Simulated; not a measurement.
# Bond lengths in In₀.₂₁₉Ga₀.₇₈₁Sb₀.₈₁₂As₀.₁₈₈

A zinc-blende alloy, In₀.₂₁₉Ga₀.₇₈₁Sb₀.₈₁₂As₀.₁₈₈, in a cell of 64 atoms, relaxed to a mean lattice constant of 6.220 Å. Computed with PBE (a plane-wave cutoff of 420 eV and 2 × 2 × 2 k-points). The mixed sites were filled with the most evenly mixed of several hundred random fillings, and cell and atoms were relaxed.

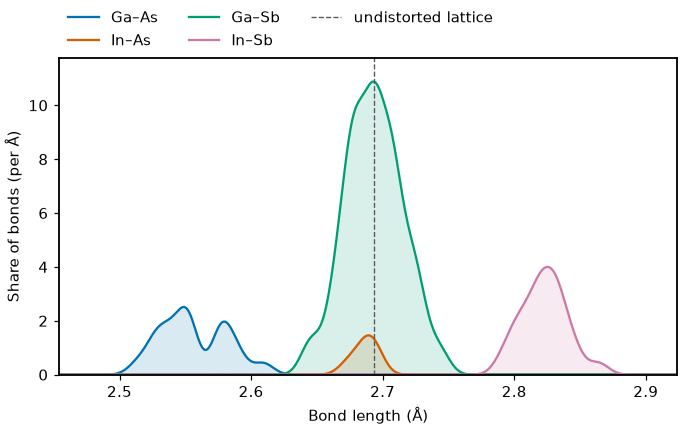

Ga–As bonds average 2.556 Å, In–As bonds 2.687 Å, Ga–Sb bonds 2.693 Å and In–Sb bonds 2.823 Å. On the undistorted lattice of this size all of them would measure 2.693 Å (dashed). X-ray diffraction sees that mean lattice; the bonds keep much of their own lengths by bending the angles. The curves are smoothed by 0.008 Å.

Cost of the run (cell relaxation, PBE, In7Ga25Sb26As6, 64 atoms, k-mesh 2×2×2, cutoff 420 eV): 32 min of wall time on 4 threads of Arm Neoverse V1, shared host.
